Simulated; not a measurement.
# Al24Pt: nudged elastic band (part 1 of 3)

The run: nudged elastic band of Al24Pt (slab, 25 atoms in the cell). Method and program: DFT PBE+D3(BJ), scalar-relativistic, plane waves, PAW, no spin polarisation.

The structure derives from an entry of the Crystallography Open Database. The input holds or restrains some coordinates. It belongs to a series of runs on one base structure; here: climbing-image band for a hop of Pt.

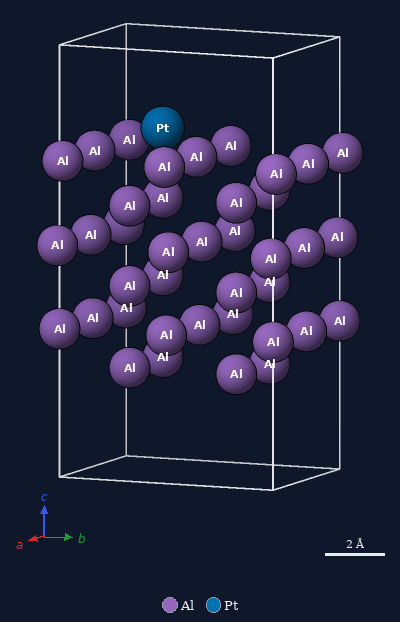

The structure as given in the input (spheres-only view of the cell of the calculation, with the vacuum cut short, seen slightly off an axis). An atom can appear more than once, as a periodic image.

### The input
```yaml
crystal:
  lattice:
    - [5.6324246406, 0.0, 0.0]
    - [0.0, 7.9654513158, 0.0]
    - [0.0, 0.0, 26.0405308008]
  atoms:
    - { symbol: Al, position: [0.25, 0.25, 0.3264142373] }
    - { symbol: Al, position: [0.25, 0.75, 0.3264142373] }
    - { symbol: Al, position: [0.75, 0.25, 0.3264142373] }
    - { symbol: Al, position: [0.75, 0.75, 0.3264142373] }
    - { symbol: Al, position: [0.5, 0.5, 0.3804878724] }
    - { symbol: Al, position: [0.5, 0.0, 0.3804878724] }
    - { symbol: Al, position: [0.0, 0.5, 0.3804878724] }
    - { symbol: Al, position: [0.0, 0.0, 0.3804878724] }
    - { symbol: Al, position: [0.75, 0.75, 0.4345615075] }
    - { symbol: Al, position: [0.75, 0.25, 0.4345615075] }
    - { symbol: Al, position: [0.25, 0.75, 0.4345615075] }
    - { symbol: Al, position: [0.25, 0.25, 0.4345615075] }
    - { symbol: Al, position: [0.000763624, -0.0098587201, 0.4907579812] }
    - { symbol: Al, position: [0.0007512214, 0.5096330616, 0.4907443886] }
    - { symbol: Al, position: [0.4992346291, -0.0098545761, 0.490757956] }
    - { symbol: Al, position: [0.4992493085, 0.5096300491, 0.4907423085] }
    - { symbol: Al, position: [0.2499964799, 0.2499329165, 0.537238474] }
    - { symbol: Al, position: [0.2499992178, 0.7496282349, 0.5563332191] }
    - { symbol: Al, position: [0.7499992038, 0.2498508083, 0.5407936092] }
    - { symbol: Al, position: [0.7499957249, 0.7496821137, 0.5534086799] }
    - { symbol: Al, position: [0.5086844509, 0.4879350276, 0.6028646285] }
    - { symbol: Al, position: [0.5086941788, 0.0114384884, 0.6027985288] }
    - { symbol: Al, position: [-0.0087059178, 0.4879449211, 0.6028739187] }
    - { symbol: Al, position: [-0.0087036651, 0.0114405594, 0.6027994543] }
    - { symbol: Pt, position: [0.2499978258, 1.249611916, 0.6297195882] }
basis:
  ecutwfc: 420
kpoints:
  mp_grid: { grid: [5, 4, 1] }
hamiltonian:
  xc: pbe
  dispersion: d3bj
scf:
  occupations: { method: gaussian, width: 0.1 }
output:
  forces: true
efield:
  axis: 3
  dipole_correction: true
  ramp_width: 0.04
neb:
  images: 5
  f_tol: 0.05
  max_iterations: 50
  order_check: false
  constraints: [{ sites: [0, 1, 2, 3, 4, 5, 6, 7, 8, 9, 10, 11] }]
  final_atoms:
    - { symbol: Al, position: [0.25, 0.25, 0.3264142373] }
    - { symbol: Al, position: [0.25, 0.75, 0.3264142373] }
    - { symbol: Al, position: [0.75, 0.25, 0.3264142373] }
    - { symbol: Al, position: [0.75, 0.75, 0.3264142373] }
    - { symbol: Al, position: [0.5, 0.5, 0.3804878724] }
    - { symbol: Al, position: [0.5, 0.0, 0.3804878724] }
    - { symbol: Al, position: [0.0, 0.5, 0.3804878724] }
    - { symbol: Al, position: [0.0, 0.0, 0.3804878724] }
    - { symbol: Al, position: [0.75, 0.75, 0.4345615075] }
    - { symbol: Al, position: [0.75, 0.25, 0.4345615075] }
    - { symbol: Al, position: [0.25, 0.75, 0.4345615075] }
    - { symbol: Al, position: [0.25, 0.25, 0.4345615075] }
    - { symbol: Al, position: [-0.0008047831, -0.0097171188, 0.490790095] }
    - { symbol: Al, position: [-0.0008042244, 0.5097244671, 0.4907905338] }
    - { symbol: Al, position: [0.5008047831, -0.0097171188, 0.490790095] }
    - { symbol: Al, position: [0.5008042244, 0.5097244671, 0.4907905338] }
    - { symbol: Al, position: [0.25, 0.2500066815, 0.5407721974] }
    - { symbol: Al, position: [0.25, 0.7500014578, 0.55336006] }
    - { symbol: Al, position: [0.75, 0.2500112524, 0.5372596991] }
    - { symbol: Al, position: [0.75, 0.7500036424, 0.5564729896] }
    - { symbol: Al, position: [0.4912238388, 0.4881475036, 0.6028486767] }
    - { symbol: Al, position: [0.4912242862, 0.0118646633, 0.6028457733] }
    - { symbol: Al, position: [0.0087761612, 0.4881475036, 0.6028486767] }
    - { symbol: Al, position: [0.0087757138, 0.0118646633, 0.6028457733] }
    - { symbol: Pt, position: [0.75, 1.2500035498, 0.6297697795] }
```

Run on 4 threads of AMD EPYC (Zen 5), 16 GiB of memory available, shared host.

Command:
```bash
dft run input.yaml --threads 4 --pin off --max-ram 12288MiB --backend cpu --events-out ev --progress --plain --runs-dir out
```

### Log
```
Warning: neb: disabling space-group detection — the band's intermediate images generally break the endpoint symmetry, so no spatial operation reduces the k-mesh or symmetrises the density, except that a semilocal band can use its path's symmetry ahead of convergence; time reversal is kept, so that k and −k are solved as one point where they differ and the mesh holds both, and exact exchange and, on two spinor components, a DFT+U term hold to it where the run has them: on two components no moment then forms, and a state that bears one, which a typed moment (crystal.atoms[].spin; refused beside efield: under a hybrid functional) reaches, can lie lower, under hf by electronvolts; crystal.symmetry.detect: false (a key that needs symmetry detection or time reversal refuses this as the deck is read) with time_reversal: false beside it drops time reversal too
Engine: dft, x86_64-unknown-linux-gnu
Pseudopotentials: kind: paw
Pseudopotential: Al, paw, valence charge 3, recommended cutoff 420 eV (normal), Al.paw
Pseudopotential: Pt, paw, valence charge 18, recommended cutoff 420 eV (normal), Pt.paw
Functional definition: PBE
  parameter kappa = 0.804
  parameter beta = 0.06672455060314922
  exchange = pbe_x(kappa = kappa, mu = beta*pi^2/3)
  correlation = pbe_c(beta = beta)
parallel-image band execution: 4 concurrent image workers
NEB image 0
Crystal: 25 atoms, lattice volume = 1168.303 Å³
Basis set: ecut = 420 eV, 22887 PW (Γ), exchange–correlation on 80×108×360 points (8 copies of the dense FFT grid, shifted against one another)
Bands: 70, of which v1, the nominal top of the filled ones, is band 45 counted from 1 (44 counted from 0)
Symmetry: 1 space group operations
k-points: 11 of 20 (time reversal used)
Non-local potential: Al, projectors of the file, l = 0: 2, l = 1: 2, l = 2: 1
Non-local potential: Pt, projectors of the file, l = 0: 3, l = 1: 2, l = 2: 2, l = 3: 1
PAW form: soft (Blöchl's): semilocal exchange-correlation on the pseudo side does not see the compensation charge
PAW one-centre angular grid: Al, 110 points (default); XC on 64 Gauss nodes
PAW one-centre angular grid: Pt, 590 points (default); XC on 64 Gauss nodes
Initial density: superposition of atomic densities (neutral atoms: chi_scale 0, normalization atom), corrected by the library's trained network
Initial wavefunctions: pseudopotential atomic-orbital guess
Functional: x = pbe(κ = 0.804, μ = 0.2195149727645171), c = pbe(β = 0.06672455060314922)
SCF iter   1: F=—  HF=-25425.497618 eV  |F-HF|=—  |Δ(HF+E_count)|=         —  Δρ=1.80e-3  dr2=3.44e-1  ethr=1.77e-3  p=-0.128 e·Å  D=-1.99e-2 V/Å  ΔV_dip=0.52 eV  dr2_dipole=1.39e-1  V_vac-E_F(+/−)=4.44/3.92 eV  ⟨swp⟩=11.6  Hψ=4886  notcnv=0  defer=8
efield: sawtooth ramp at fractional position 0.9581 (set: `efield.ramp_position`, or a place that a band, a saddle search or an elastic batch's reference lends), width 0.0400; the density the first Hamiltonian is built on has a dipole p = -0.128 e·Å; the dipole correction subtracts the counter field D = -1.99e-2 V/Å, which shifts the + side's vacuum level by +0.52 eV against the − side's; the planar-averaged density in the ramp window peaks in size at 3.5e-6 e/Å³
preconditioner: auto → LDOS  [metal: Δε(μ)=0.016 eV  Ē_g=6.210 eV  σ=0.100 eV  W_gap=0.09  n_scr=112 (ndim 8)  ℏωp=9.8 eV  f_vac=0.543  D(μ)=11.61/eV (n_scr^D=42)  β→1.0]
SCF iter   2: F=—  HF=-25425.489023 eV  |F-HF|=—  |Δ(HF+E_count)|=   8.60e-3  Δρ=1.40e-3  dr2=3.90e-2  ethr=3.82e-4  p=-0.095 e·Å  D=-1.48e-2 V/Å  ΔV_dip=0.38 eV  dr2_dipole=1.39e-3  V_vac-E_F(+/−)=4.41/4.03 eV  ⟨swp⟩=2.6  Hψ=1301  notcnv=0  defer=25
SCF iter   3: F=—  HF=-25425.485939 eV  |F-HF|=—  |Δ(HF+E_count)|=   3.08e-3  Δρ=8.20e-4  dr2=1.41e-2  ethr=4.33e-5  p=-0.090 e·Å  D=-1.40e-2 V/Å  ΔV_dip=0.36 eV  dr2_dipole=1.03e-3  V_vac-E_F(+/−)=4.40/4.03 eV  ⟨swp⟩=2.0  Hψ=1094  notcnv=0  defer=25
SCF iter   4: F=—  HF=-25425.483760 eV  |F-HF|=—  |Δ(HF+E_count)|=   2.18e-3  Δρ=1.40e-4  dr2=7.24e-4  ethr=1.57e-5  p=-0.090 e·Å  D=-1.40e-2 V/Å  ΔV_dip=0.36 eV  dr2_dipole=1.80e-4  V_vac-E_F(+/−)=4.40/4.04 eV  ⟨swp⟩=2.1  Hψ=915  notcnv=0  defer=25
SCF iter   5: F=—  HF=-25425.483732 eV  |F-HF|=—  |Δ(HF+E_count)|=   2.81e-5  Δρ=4.58e-5  dr2=5.19e-5  ethr=8.04e-7  p=-0.089 e·Å  D=-1.38e-2 V/Å  ΔV_dip=0.36 eV  dr2_dipole=5.85e-6  V_vac-E_F(+/−)=4.41/4.05 eV  ⟨swp⟩=2.0  Hψ=1072  notcnv=0  defer=25
SCF iter   6: F=—  HF=-25425.483828 eV  |F-HF|=—  |Δ(HF+E_count)|=   9.61e-5  Δρ=1.06e-5  dr2=3.50e-6  ethr=5.76e-8  p=-0.088 e·Å  D=-1.37e-2 V/Å  ΔV_dip=0.36 eV  dr2_dipole=2.50e-7  V_vac-E_F(+/−)=4.41/4.05 eV  ⟨swp⟩=2.0  Hψ=1184  notcnv=0  defer=23
SCF iter   7: F=—  HF=-25425.483829 eV  |F-HF|=—  |Δ(HF+E_count)|=   6.00e-7  Δρ=4.90e-6  dr2=6.37e-7  ethr=3.89e-9  p=-0.088 e·Å  D=-1.36e-2 V/Å  ΔV_dip=0.35 eV  dr2_dipole=1.30e-9  V_vac-E_F(+/−)=4.41/4.05 eV  ⟨swp⟩=3.3  Hψ=1351  notcnv=0  defer=23
SCF iter   8: F=-25425.483829 eV  HF=-25425.483829 eV  |F-HF|=6.36e-8  |Δ(HF+E_count)|=   8.97e-8  Δρ=1.29e-6  dr2=4.04e-8  ethr=1.11e-10  p=-0.088 e·Å  D=-1.36e-2 V/Å  ΔV_dip=0.35 eV  dr2_dipole=1.19e-9  V_vac-E_F(+/−)=4.41/4.05 eV  ⟨swp⟩=4.0  Hψ=2985  notcnv=0
SCF 1 converged in 8 iterations: F = -25425.483829 eV  dr2 = 4.04e-8
  greatest PAW one-centre occupation: 1.000 electrons in one spin orbital (limit 2), on the Pt atom at site 24 (counted from 0), in its partial waves of l = 0
NSCF: frozen V_eff on 11 k-points
NEB image 6
SCF iter   1: F=—  HF=-25425.497574 eV  |F-HF|=—  |Δ(HF+E_count)|=         —  Δρ=1.80e-3  dr2=3.43e-1  ethr=1.77e-3  p=-0.128 e·Å  D=-1.99e-2 V/Å  ΔV_dip=0.52 eV  dr2_dipole=1.39e-1  V_vac-E_F(+/−)=4.44/3.92 eV  ⟨swp⟩=11.6  Hψ=4862  notcnv=0  defer=8
efield: sawtooth ramp at fractional position 0.9581 (set: `efield.ramp_position`, or a place that a band, a saddle search or an elastic batch's reference lends), width 0.0400; the density the first Hamiltonian is built on has a dipole p = -0.128 e·Å; the dipole correction subtracts the counter field D = -1.99e-2 V/Å, which shifts the + side's vacuum level by +0.52 eV against the − side's; the planar-averaged density in the ramp window peaks in size at 3.5e-6 e/Å³
preconditioner: auto → LDOS  [metal: Δε(μ)=0.017 eV  Ē_g=6.210 eV  σ=0.100 eV  W_gap=0.10  n_scr=112 (ndim 8)  ℏωp=9.8 eV  f_vac=0.543  D(μ)=11.60/eV (n_scr^D=42)  β→1.0]
SCF iter   2: F=—  HF=-25425.489087 eV  |F-HF|=—  |Δ(HF+E_count)|=   8.49e-3  Δρ=1.40e-3  dr2=3.90e-2  ethr=3.81e-4  p=-0.095 e·Å  D=-1.48e-2 V/Å  ΔV_dip=0.38 eV  dr2_dipole=1.39e-3  V_vac-E_F(+/−)=4.41/4.03 eV  ⟨swp⟩=2.6  Hψ=1298  notcnv=0  defer=26
SCF iter   3: F=—  HF=-25425.485983 eV  |F-HF|=—  |Δ(HF+E_count)|=   3.10e-3  Δρ=8.20e-4  dr2=1.41e-2  ethr=4.33e-5  p=-0.091 e·Å  D=-1.40e-2 V/Å  ΔV_dip=0.37 eV  dr2_dipole=1.02e-3  V_vac-E_F(+/−)=4.40/4.03 eV  ⟨swp⟩=2.0  Hψ=1094  notcnv=0  defer=26
SCF iter   4: F=—  HF=-25425.483812 eV  |F-HF|=—  |Δ(HF+E_count)|=   2.17e-3  Δρ=1.41e-4  dr2=7.31e-4  ethr=1.57e-5  p=-0.090 e·Å  D=-1.40e-2 V/Å  ΔV_dip=0.36 eV  dr2_dipole=1.80e-4  V_vac-E_F(+/−)=4.41/4.04 eV  ⟨swp⟩=2.1  Hψ=915  notcnv=0  defer=26
SCF iter   5: F=—  HF=-25425.483785 eV  |F-HF|=—  |Δ(HF+E_count)|=   2.71e-5  Δρ=4.53e-5  dr2=5.06e-5  ethr=8.12e-7  p=-0.089 e·Å  D=-1.38e-2 V/Å  ΔV_dip=0.36 eV  dr2_dipole=5.47e-6  V_vac-E_F(+/−)=4.41/4.05 eV  ⟨swp⟩=2.0  Hψ=1073  notcnv=0  defer=26
SCF iter   6: F=—  HF=-25425.483857 eV  |F-HF|=—  |Δ(HF+E_count)|=   7.15e-5  Δρ=1.05e-5  dr2=3.47e-6  ethr=5.62e-8  p=-0.088 e·Å  D=-1.37e-2 V/Å  ΔV_dip=0.36 eV  dr2_dipole=2.49e-7  V_vac-E_F(+/−)=4.41/4.05 eV  ⟨swp⟩=2.1  Hψ=1189  notcnv=0  defer=25
SCF iter   7: F=—  HF=-25425.483857 eV  |F-HF|=—  |Δ(HF+E_count)|=   5.92e-7  Δρ=4.89e-6  dr2=6.29e-7  ethr=3.85e-9  p=-0.088 e·Å  D=-1.36e-2 V/Å  ΔV_dip=0.36 eV  dr2_dipole=1.19e-9  V_vac-E_F(+/−)=4.41/4.05 eV  ⟨swp⟩=3.1  Hψ=1312  notcnv=0  defer=25
SCF iter   8: F=-25425.483858 eV  HF=-25425.483857 eV  |F-HF|=6.38e-8  |Δ(HF+E_count)|=   8.35e-8  Δρ=1.29e-6  dr2=4.01e-8  ethr=1.11e-10  p=-0.088 e·Å  D=-1.36e-2 V/Å  ΔV_dip=0.36 eV  dr2_dipole=1.25e-9  V_vac-E_F(+/−)=4.41/4.05 eV  ⟨swp⟩=4.0  Hψ=2998  notcnv=0
SCF 2 converged in 8 iterations: F = -25425.483858 eV  dr2 = 4.01e-8
[... from here on the iterations of each SCF are left out, up to the last one ...]
NSCF: frozen V_eff on 11 k-points
NEB end point (image 0): max|allowed force component| = 6.885e-3 eV/Å (the criterion of neb.relax_end_points is 1.000e-2)
NEB end point (image 6): max|allowed force component| = 4.943e-3 eV/Å (the criterion of neb.relax_end_points is 1.000e-2)
NEB image 1
efield: sawtooth ramp at fractional position 0.9581 (set: `efield.ramp_position`, or a place that a band, a saddle search or an elastic batch's reference lends), width 0.0400; the density the first Hamiltonian is built on has a dipole p = -0.126 e·Å; the dipole correction subtracts the counter field D = -1.95e-2 V/Å, which shifts the + side's vacuum level by +0.51 eV against the − side's; the planar-averaged density in the ramp window peaks in size at 3.5e-6 e/Å³
preconditioner: auto → LDOS  [metal: Δε(μ)=0.006 eV  Ē_g=6.230 eV  σ=0.100 eV  W_gap=0.03  n_scr=112 (ndim 8)  ℏωp=9.8 eV  f_vac=0.543  D(μ)=11.88/eV (n_scr^D=42)  β→1.0]
SCF 3 converged in 8 iterations: F = -25424.798414 eV  dr2 = 3.07e-8
NEB image 2
efield: sawtooth ramp at fractional position 0.9581 (set: `efield.ramp_position`, or a place that a band, a saddle search or an elastic batch's reference lends), width 0.0400; the density the first Hamiltonian is built on has a dipole p = -0.133 e·Å; the dipole correction subtracts the counter field D = -2.06e-2 V/Å, which shifts the + side's vacuum level by +0.54 eV against the − side's; the planar-averaged density in the ramp window peaks in size at 3.4e-6 e/Å³
preconditioner: auto → LDOS  [metal: Δε(μ)=0.012 eV  Ē_g=6.240 eV  σ=0.100 eV  W_gap=0.07  n_scr=112 (ndim 8)  ℏωp=9.8 eV  f_vac=0.543  D(μ)=12.77/eV (n_scr^D=54)  β→1.0]
SCF 4 converged in 8 iterations: F = -25423.057674 eV  dr2 = 1.75e-8
NEB image 3
efield: sawtooth ramp at fractional position 0.9581 (set: `efield.ramp_position`, or a place that a band, a saddle search or an elastic batch's reference lends), width 0.0400; the density the first Hamiltonian is built on has a dipole p = -0.139 e·Å; the dipole correction subtracts the counter field D = -2.15e-2 V/Å, which shifts the + side's vacuum level by +0.56 eV against the − side's; the planar-averaged density in the ramp window peaks in size at 3.4e-6 e/Å³
preconditioner: auto → LDOS  [metal: Δε(μ)=0.027 eV  Ē_g=6.243 eV  σ=0.100 eV  W_gap=0.15  n_scr=112 (ndim 8)  ℏωp=9.8 eV  f_vac=0.543  D(μ)=13.57/eV (n_scr^D=68)  β→1.0]
SCF 5 converged in 8 iterations: F = -25422.013831 eV  dr2 = 2.67e-8
NEB image 4
efield: sawtooth ramp at fractional position 0.9581 (set: `efield.ramp_position`, or a place that a band, a saddle search or an elastic batch's reference lends), width 0.0400; the density the first Hamiltonian is built on has a dipole p = -0.133 e·Å; the dipole correction subtracts the counter field D = -2.06e-2 V/Å, which shifts the + side's vacuum level by +0.54 eV against the − side's; the planar-averaged density in the ramp window peaks in size at 3.4e-6 e/Å³
preconditioner: auto → LDOS  [metal: Δε(μ)=0.012 eV  Ē_g=6.240 eV  σ=0.100 eV  W_gap=0.07  n_scr=112 (ndim 8)  ℏωp=9.8 eV  f_vac=0.543  D(μ)=12.76/eV (n_scr^D=54)  β→1.0]
SCF 6 converged in 8 iterations: F = -25423.056936 eV  dr2 = 1.72e-8
NEB image 5
efield: sawtooth ramp at fractional position 0.9581 (set: `efield.ramp_position`, or a place that a band, a saddle search or an elastic batch's reference lends), width 0.0400; the density the first Hamiltonian is built on has a dipole p = -0.126 e·Å; the dipole correction subtracts the counter field D = -1.95e-2 V/Å, which shifts the + side's vacuum level by +0.51 eV against the − side's; the planar-averaged density in the ramp window peaks in size at 3.5e-6 e/Å³
SCF 7 converged in 8 iterations: F = -25424.797949 eV  dr2 = 3.11e-8
NEB iter   1: max|band force component| = 7.154e0 eV/Å  barrier→ = 3.4700 eV  barrier← = 3.4700 eV  Δτ_max = 0.1979 Å  (56 SCF iters)
NEB image 1
Initial density: handed on by an earlier stage of this run
Initial wavefunctions: those handed on with the density
efield: sawtooth ramp at fractional position 0.9581 (set: `efield.ramp_position`, or a place that a band, a saddle search or an elastic batch's reference lends), width 0.0400; the density the first Hamiltonian is built on has a dipole p = -0.086 e·Å; the dipole correction subtracts the counter field D = -1.33e-2 V/Å, which shifts the + side's vacuum level by +0.35 eV against the − side's; the planar-averaged density in the ramp window peaks in size at 3.2e-7 e/Å³
preconditioner: auto → LDOS  [metal: Δε(μ)=0.047 eV  Ē_g=6.216 eV  σ=0.100 eV  W_gap=0.25  n_scr=112 (ndim 8)  ℏωp=9.8 eV  f_vac=0.542  D(μ)=12.46/eV (n_scr^D=54)  β→1.0]
SCF 8 converged in 8 iterations: F = -25425.275203 eV  dr2 = 2.48e-8
```
